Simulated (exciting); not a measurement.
# GaP (F-43m) in exciting: single point with RPBE

Aim: the single point of GaP with RPBE.

All numbers are computed with exciting sodium; they aren't measurements. Logs are shortened: lines on timing, memory, paths and dates and some standing lists are left out, and cuts for length are marked.

**Experimental background.**

“Stacking defects in GaP nanowires: Electronic structure and optical properties”, 2018, arxiv:1810.01194 quotes, for a bulk crystal of GaP at 10 K: band gap 2.34 eV (indirect).

How close the calculation comes is told below.

## (1) Starting point

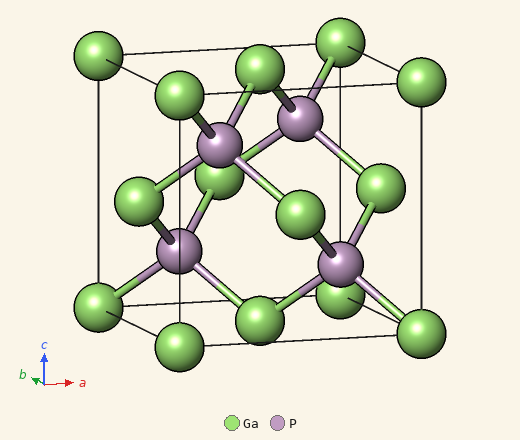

The structure, seen slightly off an axis (gallium green, phosphorus pink).

## (2) Single point, RPBE

Contents of input.xml:

```xml
<input>
  <title>GaP</title>
  <structure speciespath="./" tshift="false">
    <crystal scale="1">
      <basevect>0.000000000000 5.149976121136 5.149976121136</basevect>
      <basevect>5.149976121136 0.000000000000 5.149976121136</basevect>
      <basevect>5.149976121136 5.149976121136 0.000000000000</basevect>
    </crystal>
    <species speciesfile="Ga.xml" rmt="2">
      <atom coord="0.000000000000 0.000000000000 0.000000000000"/>
    </species>
    <species speciesfile="P.xml" rmt="2">
      <atom coord="0.250000000000 0.250000000000 0.250000000000"/>
    </species>
  </structure>
  <groundstate do="fromscratch" ngridk="8 8 8" rgkmax="9" gmaxvr="14" lmaxapw="10" lmaxmat="10" lmaxvr="8" stype="Gaussian" swidth="0.00183747" nempty="10" ValenceRelativity="iora*" epsengy="1e-05" epspot="1e-05" maxscl="60" tforce="true" outputlevel="normal">
    <libxc exchange="XC_GGA_X_RPBE" correlation="XC_GGA_C_PBE"/>
  </groundstate>
</input>
```

Potentials or basis: all-electron LAPW+lo, shipped species files, valence relativity iora*.

The run is started by

```bash
> OMP_NUM_THREADS=1 exciting_smp
```

INFO.OUT:

```text
================================================================================
EXCITING SODIUM started
[... 10 lines left out ...]

 Lattice vectors (cartesian) :
      0.0000000000      5.1499761211      5.1499761211
      5.1499761211      0.0000000000      5.1499761211
      5.1499761211      5.1499761211      0.0000000000

 Reciprocal lattice vectors (cartesian) :
     -0.6100208195      0.6100208195      0.6100208195
      0.6100208195     -0.6100208195      0.6100208195
      0.6100208195      0.6100208195     -0.6100208195

 Unit cell volume                           :     273.1779500546
 Brillouin zone volume                      :       0.9080169662

 Species :    1 (Ga)
     parameters loaded from                 :    Ga.xml
     name                                   :    gallium
     nuclear charge                         :     -31.00000000
     electronic charge                      :      31.00000000
     atomic mass                            :  127097.25380000
     muffin-tin radius                      :       2.00000000
     # of radial points in muffin-tin       :     350

     atomic positions (lattice) :
       1 :   0.00000000  0.00000000  0.00000000

 Species :    2 (P)
     parameters loaded from                 :    P.xml
     name                                   :    phosphorus
     nuclear charge                         :     -15.00000000
     electronic charge                      :      15.00000000
     atomic mass                            :   56461.71408000
     muffin-tin radius                      :       2.00000000
     # of radial points in muffin-tin       :     300

     atomic positions (lattice) :
       1 :   0.25000000  0.25000000  0.25000000

 Total number of atoms per unit cell        :       2

 Spin treatment                             :    spin-unpolarised

 Number of Bravais lattice symmetries       :      48
 Number of crystal symmetries               :      24

 k-point grid                               :       8    8    8
 Total number of k-points                   :      43
 k-point set is reduced with crystal symmetries

 R^MT_min * |G+k|_max (rgkmax)              :       9.00000000
 Species with R^MT_min                      :       1 (Ga)
 Maximum |G+k| for APW functions            :       4.50000000
 Maximum |G| for potential and density      :      14.00000000

 G-vector grid sizes                        :      36    36    36
 Total number of G-vectors                  :   12627

 Maximum angular momentum used for
     APW functions                          :      10
     computing H and O matrix elements      :      10
     potential and density                  :       8
     inner part of muffin-tin               :       2

 Total nuclear charge                       :     -46.00000000
 Total electronic charge                    :      46.00000000
 Total core charge                          :      28.00000000
 Total valence charge                       :      18.00000000

 Number of empty states                     :      10
 Total number of valence states             :      20

 Maximum Hamiltonian size                   :     462
 Maximum number of plane-waves              :     444
 Total number of local-orbitals             :      18

 Exchange-correlation type                  :     100
     libxc; exchange: Hammer, Hansen, and Norskov; correlation: Perdew, Burke & Ernzerhof (see libxc for references)

 Smearing scheme                            :    Gaussian
 Smearing width                             :       0.00183747

[... 17 lines left out ...]
+ SCF iteration number :    1                                                  +
++++++++++++++++++++++++++++++++++++++++++++++++++++++++++++++++++++++++++++++++
 Total energy                               :     -2285.84940821
 _______________________________________________________________
 Fermi energy                               :         0.20668340
 Kinetic energy                             :      2327.21194785
 Coulomb energy                             :     -4513.78771061
 Exchange energy                            :       -97.17721653
 Correlation energy                         :        -2.09642893

 DOS at Fermi energy (states/Ha/cell)       :         0.00000000

 Electron charges :
     core                                   :        28.00000000
     core leakage                           :         0.00709035
     valence                                :        18.00000000
     interstitial                           :         4.28466737
     charge in muffin-tin spheres :
                  atom     1    Ga          :        28.72827579
                  atom     2     P          :        12.98705684
     total charge in muffin-tins            :        41.71533263
     total charge                           :        46.00000000

 Estimated fundamental gap                  :         0.07820772
        valence-band maximum at    1      0.0000  0.0000  0.0000
     conduction-band minimum at    5      0.5000  0.0000  0.0000

++++++++++++++++++++++++++++++++++++++++++++++++++++++++++++++++++++++++++++++++
+ SCF iteration number :    2                                                  +
++++++++++++++++++++++++++++++++++++++++++++++++++++++++++++++++++++++++++++++++
 Total energy                               :     -2286.89749161
 _______________________________________________________________
 Fermi energy                               :         0.21296249
 Kinetic energy                             :      2326.54820481
 Coulomb energy                             :     -4514.15081509
 Exchange energy                            :       -97.19687383
 Correlation energy                         :        -2.09800749

 DOS at Fermi energy (states/Ha/cell)       :         0.00000000

 Electron charges :
     core                                   :        28.00000000
     core leakage                           :         0.00701309
     valence                                :        18.00000000
     interstitial                           :         4.32437131
     charge in muffin-tin spheres :
                  atom     1    Ga          :        28.78632306
                  atom     2     P          :        12.88930563
     total charge in muffin-tins            :        41.67562869
     total charge                           :        46.00000000

 Estimated fundamental gap                  :         0.07094195
        valence-band maximum at    1      0.0000  0.0000  0.0000
     conduction-band minimum at    5      0.5000  0.0000  0.0000

 RMS change in effective potential (target) :  0.156065      ( 0.100000E-04)
 Absolute change in total energy   (target) :   1.04808      ( 0.100000E-04)
 Charge distance                   (target) :  0.496118E-02  ( 0.100000E-04)
 Abs. change in max-nonIBS-force   (target) :   0.00000      ( 0.500000E-04)

++++++++++++++++++++++++++++++++++++++++++++++++++++++++++++++++++++++++++++++++
+ SCF iteration number :    3                                                  +
++++++++++++++++++++++++++++++++++++++++++++++++++++++++++++++++++++++++++++++++
 Total energy                               :     -2286.92177719
 _______________________________________________________________
 Fermi energy                               :         0.21636082
 Kinetic energy                             :      2326.40762334
 Coulomb energy                             :     -4514.04244333
 Exchange energy                            :       -97.18829791
 Correlation energy                         :        -2.09865929
[... 300 lines left out ...]
 Electron charges :
     core                                   :        28.00000000
     core leakage                           :         0.00697298
     valence                                :        18.00000000
     interstitial                           :         4.37689761
     charge in muffin-tin spheres :
                  atom     1    Ga          :        28.82382195
                  atom     2     P          :        12.79928043
     total charge in muffin-tins            :        41.62310239
     total charge                           :        46.00000000

 Estimated fundamental gap                  :         0.06379337
        valence-band maximum at    1      0.0000  0.0000  0.0000
     conduction-band minimum at   22      0.3750  0.3750  0.0000

 RMS change in effective potential (target) :  0.112455E-07  ( 0.100000E-04)
 Absolute change in total energy   (target) :  0.653888E-05  ( 0.100000E-04)
 Charge distance                   (target) :  0.634923E-08  ( 0.100000E-04)
 Abs. change in max-nonIBS-force   (target) :   0.00000      ( 0.500000E-04)

++++++++++++++++++++++++++++++++++++++++++++++++++++++++++++++++++++++++++++++++
+ SCF iteration number :   13                                                  +
++++++++++++++++++++++++++++++++++++++++++++++++++++++++++++++++++++++++++++++++
 Total energy                               :     -2286.57861849
 _______________________________________________________________
 Fermi energy                               :         0.22001485
 Kinetic energy                             :      2326.37159377
 Coulomb energy                             :     -4513.68213960
 Exchange energy                            :       -97.16891923
 Correlation energy                         :        -2.09915343

 DOS at Fermi energy (states/Ha/cell)       :         0.00000000

 Electron charges :
     core                                   :        28.00000000
     core leakage                           :         0.00697298
     valence                                :        18.00000000
     interstitial                           :         4.37689760
     charge in muffin-tin spheres :
                  atom     1    Ga          :        28.82382196
                  atom     2     P          :        12.79928043
     total charge in muffin-tins            :        41.62310240
     total charge                           :        46.00000000

 Estimated fundamental gap                  :         0.06379337
        valence-band maximum at    1      0.0000  0.0000  0.0000
     conduction-band minimum at   22      0.3750  0.3750  0.0000

 RMS change in effective potential (target) :  0.243044E-08  ( 0.100000E-04)
 Absolute change in total energy   (target) :  0.102749E-05  ( 0.100000E-04)
 Charge distance                   (target) :  0.764849E-09  ( 0.100000E-04)
 Abs. change in max-nonIBS-force   (target) :   0.00000      ( 0.500000E-04)

++++++++++++++++++++++++++++++++++++++++++++++++++++++++++++++++++++++++++++++++
| Convergency criteria checked for the last 2 iterations                       +
| Convergence targets achieved. Performing final SCF iteration                 +
++++++++++++++++++++++++++++++++++++++++++++++++++++++++++++++++++++++++++++++++
 Total energy                               :     -2286.57861845
 _______________________________________________________________
 Fermi energy                               :         0.22001485
 Kinetic energy                             :      2326.37159374
 Coulomb energy                             :     -4513.68213954
 Exchange energy                            :       -97.16891922
 Correlation energy                         :        -2.09915343

 DOS at Fermi energy (states/Ha/cell)       :         0.00000000

 Electron charges :
     core                                   :        28.00000000
     core leakage                           :         0.00697298
     valence                                :        18.00000000
     interstitial                           :         4.37689760
     charge in muffin-tin spheres :
                  atom     1    Ga          :        28.82382197
                  atom     2     P          :        12.79928043
     total charge in muffin-tins            :        41.62310240
     total charge                           :        46.00000000

 Estimated fundamental gap                  :         0.06379337
        valence-band maximum at    1      0.0000  0.0000  0.0000
     conduction-band minimum at   22      0.3750  0.3750  0.0000

++++++++++++++++++++++++++++++++++++++++++++++++++++++++++++++++++++++++++++++++
+ Self-consistent loop stopped                                                 +
++++++++++++++++++++++++++++++++++++++++++++++++++++++++++++++++++++++++++++++++
 STATE.OUT is written

--------------------------------------------------------------------------------
- Writing atomic positions and forces                                          -
--------------------------------------------------------------------------------

 Atomic positions (lattice) :
 atom     1  Ga  :     0.00000000    0.00000000    0.00000000
 atom     2   P  :     0.25000000    0.25000000    0.25000000

 Total atomic forces including IBS (cartesian) :
 atom     1  Ga  :    -0.00000000   -0.00000000   -0.00000000
 atom     2   P  :     0.00000000    0.00000000    0.00000000

 Atomic force components including IBS (cartesian) :
 atom     1  Ga  :    -0.00000000   -0.00000000    0.00000000   HF force
                 :     0.00000000   -0.00000000   -0.00000000   core correction
                 :     0.00000000    0.00000000    0.00000000   IBS correction
 atom     2   P  :     0.00000000    0.00000000   -0.00000000   HF force
                 :    -0.00000000    0.00000000    0.00000000   core correction
                 :    -0.00000000   -0.00000000   -0.00000000   IBS correction

********************************************************************************
* Groundstate module stopped                                                   *
********************************************************************************

================================================================================
| EXCITING SODIUM stopped                                                      =
================================================================================
```

Run time: 4.3 min. Hardware: 1 thread of Arm Neoverse N1, shared host; peak memory 0.14 GiB.

What came out:

```yaml
Free_energy: -62220.9740 eV
Band_gap_on_the_k_mesh: 1.74 eV, indirect (least direct gap 1.95 eV)
All_electrons_inside_the_program's_atomic_spheres: Ga 28.82; P 12.80 (radii Ga 2.0, P 2.0 bohr)
```

## (3) Against experiment

Step 2. A measured gap of GaP is 2.34 eV (indirect; 10 K; quoted in “Stacking defects in GaP nanowires: Electronic structure and optical properties”, 2018, arxiv:1810.01194); the calculated 1.74 eV misses it by -0.60 eV. Spin-orbit coupling on Ga is left out. The value is that of RPBE on a finite k mesh, which can miss the band edges, without temperature or zero-point motion. Semilocal functionals fall short of measured gaps as a rule.
